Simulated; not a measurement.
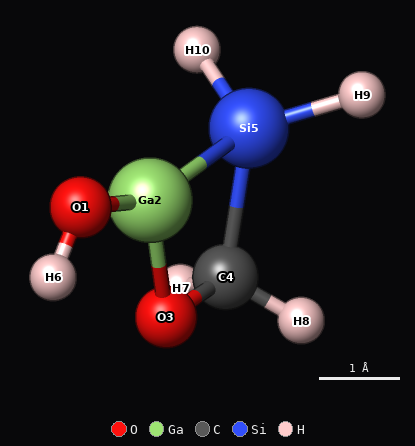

Fig. 1: The starting structure (ball-and-stick view, seen at a tilt; atoms are numbered from 1 in the order of the input). Sticks mark near contacts. Bond lengths as drawn: C–H 1.10 Å, C–O 1.43 Å, C–Si 1.92 Å, Ga–O 1.77 to 1.84 Å, Ga–Si 2.37 Å, H–O 0.96 Å and H–Si 1.49 Å.

# Run report: CH₅GaO₂Si, molecular dynamics (part 1 of 2)

The run: molecular dynamics of CH₅GaO₂Si. Method and program: RKS BLYP-d3bj/6-31G*.

The geometry comes from this level: PBE0-D4/def2-TZVP. Figures and captions count atoms from 1; the log counts them from 0 in places.

**Input**
```yaml
crystal:
  periodic: [false, false, false]
  atoms:
    - {symbol: O, position_ang: [-2.923272, 0.941807, -0.047588]}
    - {symbol: Ga, position_ang: [-1.194525, 0.547423, -0.000913]}
    - {symbol: O, position_ang: [-0.577478, -1.177640, -0.164899]}
    - {symbol: C, position_ang: [0.841444, -1.046611, -0.075378]}
    - {symbol: Si, position_ang: [1.155222, 0.837083, 0.157094]}
    - {symbol: H, position_ang: [-3.485495, 0.171262, -0.165139]}
    - {symbol: H, position_ang: [1.320823, -1.427931, -0.985333]}
    - {symbol: H, position_ang: [1.228655, -1.629329, 0.769442]}
    - {symbol: H, position_ang: [1.752895, 1.254327, 1.455528]}
    - {symbol: H, position_ang: [1.881732, 1.529618, -0.942814]}
basis:
  gaussian: {orbitals: "6-31G*"}
hamiltonian: {xc: {name: BLYP}, dispersion: d3bj}
md: {timestep: 1 fs, n_steps: 50, ensemble: nvt_nose_hoover, temperature: 1000, initial_velocities: maxwell_boltzmann, seed: 599}
```

Launch command:
```bash
dft run in.yaml --threads 4 --pin off --events-out ev --progress --plain --max-ram 10444MiB
```

**Output**
```
Functional definition: BLYP
  name "BLYP"
  cite "Becke, Phys. Rev. A 38, 3098 (1988) doi:10.1103/PhysRevA.38.3098"
  cite "Lee, Yang & Parr, Phys. Rev. B 37, 785 (1988) doi:10.1103/PhysRevB.37.785"
  parameter beta = 0.0042
  parameter a = 0.04918
  parameter b = 0.132
  parameter c = 0.2533
  parameter d = 0.349
  exchange = b88_x(beta = beta)
  correlation = lyp_c(a = a, b = b, c = c, d = d)
1255 factors; their error is unknown
mean field evaluation 1: about -65445.8487 eV, gradient 9.0e1 eV
mean field evaluation 2: about -65290.6253 eV, gradient 2.5e2 eV
mean field evaluation 4: about -65459.2299 eV, gradient 3.2e1 eV
mean field evaluation 8: about -65461.0841 eV, gradient 4.6e-1 eV
mean field evaluation 16: about -65461.0148 eV, gradient 2.0e-3 eV
mean field -65461.01476276 eV, -2405.6479214620 hartree, gradient 7.2e-6 eV, S^2 0.000000; 0 other end points of the search recorded, 0 dependent functions left out
the calculation of the forces begins
reference -65461.01513212 eV, -2405.6479350358 hartree; 36, 36 occupied and 73, 73 virtual orbitals, 1255 factors
md step     0: t =     0.00 fs  T =  1000.0 K  F+E_penalty+E_count = -65461.47462229 eV  E_kin = 1.034080 eV  conserved = -65460.44054230 eV  (30 SCF iters)
these checks for a lower state are left out or cut short: starts, cluster_reference, orbital_swaps, neighbouring_geometries, increment
1255 factors; their error is unknown
mean field -65461.01187235 eV, -2405.6478152415 hartree, gradient 2.7e-5 eV, S^2 0.000000; 0 other end points of the search recorded, 0 dependent functions left out
the calculation of the forces begins
reference -65461.01224356 eV, -2405.6478288832 hartree; 36, 36 occupied and 73, 73 virtual orbitals, 1255 factors
md step     1: t =     1.00 fs  T =   996.4 K  F+E_penalty+E_count = -65461.47199833 eV  E_kin = 1.030321 eV  conserved = -65460.44167704 eV  (31 SCF iters, 3 dispersion substeps)
[... from here on the SCF iterations and repeated set-up lines of each step are left out, up to the last step ...]
md step     2: t =     2.00 fs  T =   948.0 K  F+E_penalty+E_count = -65461.42336766 eV  E_kin = 0.980304 eV  conserved = -65460.44306553 eV  (31 SCF iters, 3 dispersion substeps)
md step     3: t =     3.00 fs  T =   847.8 K  F+E_penalty+E_count = -65461.31782070 eV  E_kin = 0.876727 eV  conserved = -65460.44110809 eV  (32 SCF iters, 3 dispersion substeps)
md step     4: t =     4.00 fs  T =   727.0 K  F+E_penalty+E_count = -65461.18968774 eV  E_kin = 0.751755 eV  conserved = -65460.43798307 eV  (31 SCF iters, 3 dispersion substeps)
md step     5: t =     5.00 fs  T =   631.4 K  F+E_penalty+E_count = -65461.08939060 eV  E_kin = 0.652892 eV  conserved = -65460.43661755 eV  (32 SCF iters, 3 dispersion substeps)
md step     6: t =     6.00 fs  T =   581.8 K  F+E_penalty+E_count = -65461.03920185 eV  E_kin = 0.601632 eV  conserved = -65460.43779500 eV  (31 SCF iters, 3 dispersion substeps)
md step     7: t =     7.00 fs  T =   561.2 K  F+E_penalty+E_count = -65461.02031829 eV  E_kin = 0.580370 eV  conserved = -65460.44032397 eV  (32 SCF iters, 3 dispersion substeps)
md step     8: t =     8.00 fs  T =   534.2 K  F+E_penalty+E_count = -65460.99305060 eV  E_kin = 0.552402 eV  conserved = -65460.44121720 eV  (31 SCF iters, 3 dispersion substeps)
md step     9: t =     9.00 fs  T =   489.0 K  F+E_penalty+E_count = -65460.94313971 eV  E_kin = 0.505617 eV  conserved = -65460.43832182 eV  (31 SCF iters, 3 dispersion substeps)
md step    10: t =    10.00 fs  T =   458.7 K  F+E_penalty+E_count = -65460.90908852 eV  E_kin = 0.474361 eV  conserved = -65460.43579009 eV  (31 SCF iters, 3 dispersion substeps)
md step    11: t =    11.00 fs  T =   471.3 K  F+E_penalty+E_count = -65460.92409217 eV  E_kin = 0.487356 eV  conserved = -65460.43810952 eV  (31 SCF iters, 3 dispersion substeps)
md step    12: t =    12.00 fs  T =   502.5 K  F+E_penalty+E_count = -65460.95859708 eV  E_kin = 0.519594 eV  conserved = -65460.44075569 eV  (31 SCF iters, 3 dispersion substeps)
md step    13: t =    13.00 fs  T =   520.1 K  F+E_penalty+E_count = -65460.97599403 eV  E_kin = 0.537827 eV  conserved = -65460.44037149 eV  (33 SCF iters, 3 dispersion substeps)
md step    14: t =    14.00 fs  T =   527.5 K  F+E_penalty+E_count = -65460.98156635 eV  E_kin = 0.545448 eV  conserved = -65460.43883728 eV  (33 SCF iters, 3 dispersion substeps)
md step    15: t =    15.00 fs  T =   545.5 K  F+E_penalty+E_count = -65460.99910407 eV  E_kin = 0.564078 eV  conserved = -65460.43832617 eV  (32 SCF iters, 3 dispersion substeps)
md step    16: t =    16.00 fs  T =   581.2 K  F+E_penalty+E_count = -65461.03658189 eV  E_kin = 0.600957 eV  conserved = -65460.43958870 eV  (33 SCF iters, 3 dispersion substeps)
md step    17: t =    17.00 fs  T =   615.9 K  F+E_penalty+E_count = -65461.07376982 eV  E_kin = 0.636844 eV  conserved = -65460.44164686 eV  (34 SCF iters, 3 dispersion substeps)
md step    18: t =    18.00 fs  T =   621.8 K  F+E_penalty+E_count = -65461.07911803 eV  E_kin = 0.643006 eV  conserved = -65460.44166778 eV  (34 SCF iters, 3 dispersion substeps)
md step    19: t =    19.00 fs  T =   597.9 K  F+E_penalty+E_count = -65461.05085792 eV  E_kin = 0.618248 eV  conserved = -65460.43903685 eV  (34 SCF iters, 3 dispersion substeps)
md step    20: t =    20.00 fs  T =   571.6 K  F+E_penalty+E_count = -65461.02214214 eV  E_kin = 0.591130 eV  conserved = -65460.43832559 eV  (34 SCF iters, 3 dispersion substeps)
md step    21: t =    21.00 fs  T =   553.7 K  F+E_penalty+E_count = -65461.00385837 eV  E_kin = 0.572597 eV  conserved = -65460.43947826 eV  (33 SCF iters, 3 dispersion substeps)
md step    22: t =    22.00 fs  T =   534.6 K  F+E_penalty+E_count = -65460.98304626 eV  E_kin = 0.552860 eV  conserved = -65460.43933015 eV  (34 SCF iters, 3 dispersion substeps)
md step    23: t =    23.00 fs  T =   515.6 K  F+E_penalty+E_count = -65460.96205205 eV  E_kin = 0.533216 eV  conserved = -65460.43892593 eV  (34 SCF iters, 3 dispersion substeps)
md step    24: t =    24.00 fs  T =   503.1 K  F+E_penalty+E_count = -65460.94834963 eV  E_kin = 0.520235 eV  conserved = -65460.43917555 eV  (33 SCF iters, 3 dispersion substeps)
md step    25: t =    25.00 fs  T =   494.8 K  F+E_penalty+E_count = -65460.93945340 eV  E_kin = 0.511623 eV  conserved = -65460.43989618 eV  (33 SCF iters, 3 dispersion substeps)
md step    26: t =    26.00 fs  T =   480.0 K  F+E_penalty+E_count = -65460.92387407 eV  E_kin = 0.496311 eV  conserved = -65460.44066346 eV  (34 SCF iters, 3 dispersion substeps)
md step    27: t =    27.00 fs  T =   449.7 K  F+E_penalty+E_count = -65460.89054436 eV  E_kin = 0.464993 eV  conserved = -65460.43969040 eV  (33 SCF iters, 3 dispersion substeps)
md step    28: t =    28.00 fs  T =   419.7 K  F+E_penalty+E_count = -65460.85540448 eV  E_kin = 0.434025 eV  conserved = -65460.43654311 eV  (34 SCF iters, 3 dispersion substeps)
md step    29: t =    29.00 fs  T =   424.7 K  F+E_penalty+E_count = -65460.86002080 eV  E_kin = 0.439186 eV  conserved = -65460.43704638 eV  (33 SCF iters, 3 dispersion substeps)
md step    30: t =    30.00 fs  T =   455.8 K  F+E_penalty+E_count = -65460.89532984 eV  E_kin = 0.471336 eV  conserved = -65460.44135286 eV  (32 SCF iters, 3 dispersion substeps)
md step    31: t =    31.00 fs  T =   464.0 K  F+E_penalty+E_count = -65460.90298953 eV  E_kin = 0.479774 eV  conserved = -65460.44182958 eV  (33 SCF iters, 3 dispersion substeps)
md step    32: t =    32.00 fs  T =   441.3 K  F+E_penalty+E_count = -65460.87496853 eV  E_kin = 0.456341 eV  conserved = -65460.43853014 eV  (34 SCF iters, 3 dispersion substeps)
md step    33: t =    33.00 fs  T =   429.3 K  F+E_penalty+E_count = -65460.85892531 eV  E_kin = 0.443923 eV  conserved = -65460.43619740 eV  (33 SCF iters, 3 dispersion substeps)
md step    34: t =    34.00 fs  T =   459.7 K  F+E_penalty+E_count = -65460.89006335 eV  E_kin = 0.475383 eV  conserved = -65460.43725192 eV  (33 SCF iters, 3 dispersion substeps)
md step    35: t =    35.00 fs  T =   519.2 K  F+E_penalty+E_count = -65460.95290697 eV  E_kin = 0.536879 eV  conserved = -65460.44017566 eV  (33 SCF iters, 3 dispersion substeps)
md step    36: t =    36.00 fs  T =   569.7 K  F+E_penalty+E_count = -65461.00411434 eV  E_kin = 0.589065 eV  conserved = -65460.44100816 eV  (32 SCF iters, 3 dispersion substeps)
md step    37: t =    37.00 fs  T =   600.8 K  F+E_penalty+E_count = -65461.03142139 eV  E_kin = 0.621282 eV  conserved = -65460.43810441 eV  (33 SCF iters, 3 dispersion substeps)
md step    38: t =    38.00 fs  T =   643.6 K  F+E_penalty+E_count = -65461.07258773 eV  E_kin = 0.665542 eV  conserved = -65460.43720089 eV  (33 SCF iters, 3 dispersion substeps)
md step    39: t =    39.00 fs  T =   707.1 K  F+E_penalty+E_count = -65461.13926933 eV  E_kin = 0.731197 eV  conserved = -65460.44066219 eV  (32 SCF iters, 3 dispersion substeps)
md step    40: t =    40.00 fs  T =   753.9 K  F+E_penalty+E_count = -65461.18683577 eV  E_kin = 0.779598 eV  conserved = -65460.44251406 eV  (33 SCF iters, 3 dispersion substeps)
md step    41: t =    41.00 fs  T =   759.5 K  F+E_penalty+E_count = -65461.18883402 eV  E_kin = 0.785422 eV  conserved = -65460.44151988 eV  (33 SCF iters, 3 dispersion substeps)
md step    42: t =    42.00 fs  T =   735.7 K  F+E_penalty+E_count = -65461.15970169 eV  E_kin = 0.760741 eV  conserved = -65460.43991272 eV  (31 SCF iters, 3 dispersion substeps)
md step    43: t =    43.00 fs  T =   704.5 K  F+E_penalty+E_count = -65461.12385351 eV  E_kin = 0.728482 eV  conserved = -65460.43911041 eV  (31 SCF iters, 3 dispersion substeps)
md step    44: t =    44.00 fs  T =   675.3 K  F+E_penalty+E_count = -65461.09161647 eV  E_kin = 0.698316 eV  conserved = -65460.43976220 eV  (32 SCF iters, 3 dispersion substeps)
md step    45: t =    45.00 fs  T =   637.6 K  F+E_penalty+E_count = -65461.05085164 eV  E_kin = 0.659288 eV  conserved = -65460.44066801 eV  (32 SCF iters, 3 dispersion substeps)
md step    46: t =    46.00 fs  T =   580.6 K  F+E_penalty+E_count = -65460.98777610 eV  E_kin = 0.600343 eV  conserved = -65460.43904434 eV  (32 SCF iters, 3 dispersion substeps)
md step    47: t =    47.00 fs  T =   523.0 K  F+E_penalty+E_count = -65460.92359931 eV  E_kin = 0.540805 eV  conserved = -65460.43673171 eV  (33 SCF iters, 3 dispersion substeps)
md step    48: t =    48.00 fs  T =   488.9 K  F+E_penalty+E_count = -65460.88758090 eV  E_kin = 0.505605 eV  conserved = -65460.43810395 eV  (32 SCF iters, 3 dispersion substeps)
md step    49: t =    49.00 fs  T =   466.9 K  F+E_penalty+E_count = -65460.86406388 eV  E_kin = 0.482809 eV  conserved = -65460.43950904 eV  (33 SCF iters, 3 dispersion substeps)
these checks for a lower state are left out or cut short: starts, cluster_reference, orbital_swaps, neighbouring_geometries, increment
1255 factors; their error is unknown
mean field -65460.38497618 eV, -2405.6247772321 hartree, gradient 1.3e-5 eV, S^2 0.000000; 0 other end points of the search recorded, 0 dependent functions left out
the calculation of the forces begins
reference -65460.38535400 eV, -2405.6247911166 hartree; 36, 36 occupied and 73, 73 virtual orbitals, 1255 factors
1255 factors; their error is unknown
mean field evaluation 416: about -65460.3850 eV, gradient 1.3e-5 eV
mean field -65460.38497618 eV, -2405.6247772321 hartree, gradient 1.3e-5 eV, S^2 0.000000; 1 other end points of the search recorded, 0 dependent functions left out
the calculation of the forces begins
reference -65460.38535400 eV, -2405.6247911166 hartree; 36, 36 occupied and 73, 73 virtual orbitals, 1255 factors
md step    50: t =    50.00 fs  T =   443.2 K  F+E_penalty+E_count = -65460.83610732 eV  E_kin = 0.458337 eV  conserved = -65460.43810733 eV  (31 SCF iters, 3 dispersion substeps)
```

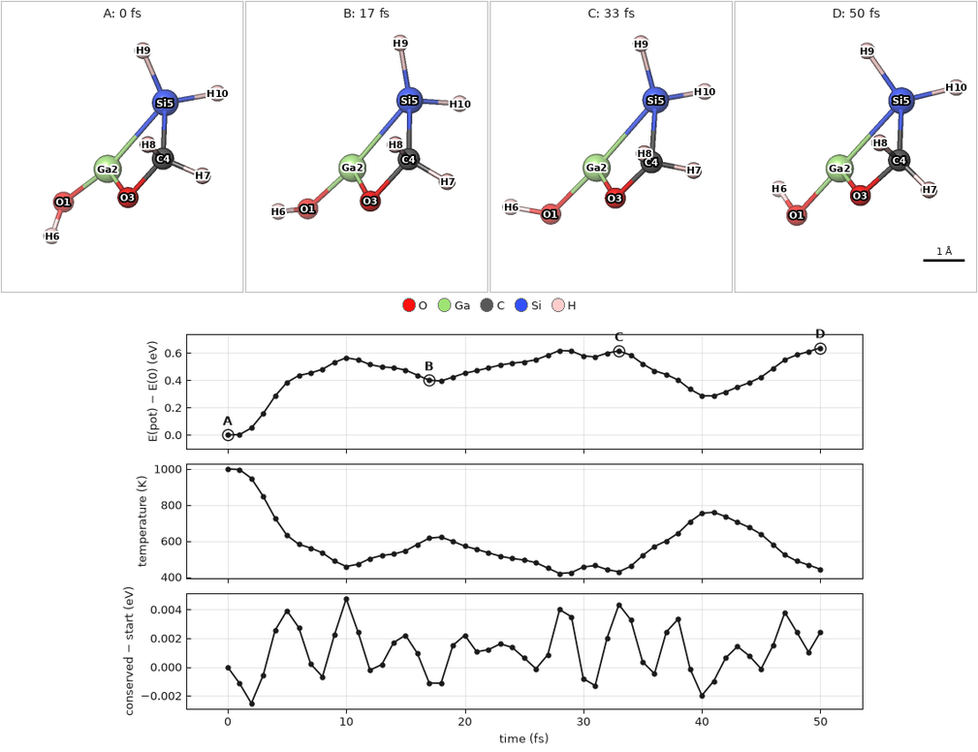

Fig. 2: Frames of the molecular dynamics (ball-and-stick, seen at a tilt) above the curves, on which the letters mark them. The trajectory kept here has 51 frames over 50 fs. The temperature starts at 1000 K, ranges from 420 to 1000 K and averages 551 K over the second half. The potential energy ends 0.639 eV above its first value. The conserved quantity stays within 0.0073 eV. After an unweighted best fit of the last frame on the first, the root-mean-square displacement is 0.44 Å, and H6 has moved furthest (0.99 Å).

```
Total energy: -65460.83648514 eV, -2405.6413698802 hartree
Atom 0 at    -3.016214     0.612039    -0.133257 Å, force    -0.448620     1.642616     0.943758 eV/Å
Atom 1 at    -1.223678     0.616847     0.019916 Å, force     1.214176    -0.078781    -0.423605 eV/Å
Atom 2 at    -0.599067    -1.087801    -0.167762 Å, force    -0.153685    -0.712807     0.121746 eV/Å
Atom 3 at     0.859516    -1.084151    -0.177657 Å, force    -0.790979    -1.236988     1.401673 eV/Å
Atom 4 at     1.279789     0.786632     0.172820 Å, force    -0.388874     0.385615    -0.216611 eV/Å
Atom 5 at    -3.175617     1.485989     0.354816 Å, force    -0.596711    -0.916850    -0.686100 eV/Å
Atom 6 at     1.061522    -1.787159    -1.025919 Å, force     1.029578     1.062625     0.124216 eV/Å
Atom 7 at     1.200130    -1.619635     0.770834 Å, force    -0.094935     0.127042    -0.736777 eV/Å
Atom 8 at     1.581470     1.247821     1.626256 Å, force     0.247310    -0.512968    -0.764814 eV/Å
Atom 9 at     2.179410     1.430020    -0.849269 Å, force    -0.017259     0.240495     0.236514 eV/Å
Dipole moment:     0.464748     0.518157     0.227067 e Å
```

**Trajectory as extended XYZ (Å, eV, eV/Å), 21 of the 51 frames kept, from step=0 to step=50**
```
10
Properties=species:S:1:pos:R:3:forces:R:3 step=0 time_fs=0.0 energy=-65461.47462 temperature=1000.0
O    -2.9233    0.9418   -0.0476   -0.3624   1.1065   0.1069
Ga   -1.1945    0.5474   -0.0009    0.2445   0.4733   0.0668
O    -0.5775   -1.1776   -0.1649   -0.6629  -0.8826  -0.1353
C     0.8414   -1.0466   -0.0754    0.5181  -0.0844   0.0170
Si    1.1552    0.8371    0.1571    0.2306   0.3949   0.0580
H    -3.4855    0.1713   -0.1651   -0.4889  -0.8571  -0.1236
H     1.3208   -1.4279   -0.9853    0.1648  -0.1327  -0.2781
H     1.2287   -1.6293    0.7694    0.1366  -0.1937   0.2566
H     1.7529    1.2543    1.4555    0.1015   0.0700   0.1716
H     1.8817    1.5296   -0.9428    0.1181   0.1057  -0.1400
10
Properties=species:S:1:pos:R:3:forces:R:3 step=2 time_fs=2.0 energy=-65461.42337 temperature=948.0
O    -2.9230    0.9348   -0.0601   -1.1095   0.0231   0.0464
Ga   -1.1948    0.5524   -0.0010    0.5583   0.4490   0.0953
O    -0.5862   -1.1896   -0.1587   -0.4244  -0.7438  -0.4843
C     0.8294   -1.0427   -0.1020    1.2254  -0.3373   1.0409
Si    1.1610    0.8349    0.1670    0.4336   0.6822   0.1484
H    -3.4252    0.0868   -0.0276   -0.0191   0.1442  -0.0638
H     1.3998   -1.4183   -0.9846   -0.4804  -0.0943   0.0778
H     1.2264   -1.5650    0.8110   -0.0799  -0.0857  -0.4948
H     1.8027    1.2767    1.4934   -0.1827  -0.1522  -0.5489
H     1.8332    1.4848   -1.0133    0.0788   0.1148   0.1830
```

Run time: the run behind this (10 atoms in its input) needed 34 s of wall time on 4 threads of Intel Xeon 6975P-C. The host was shared, so the time is rough. The program was a development build.
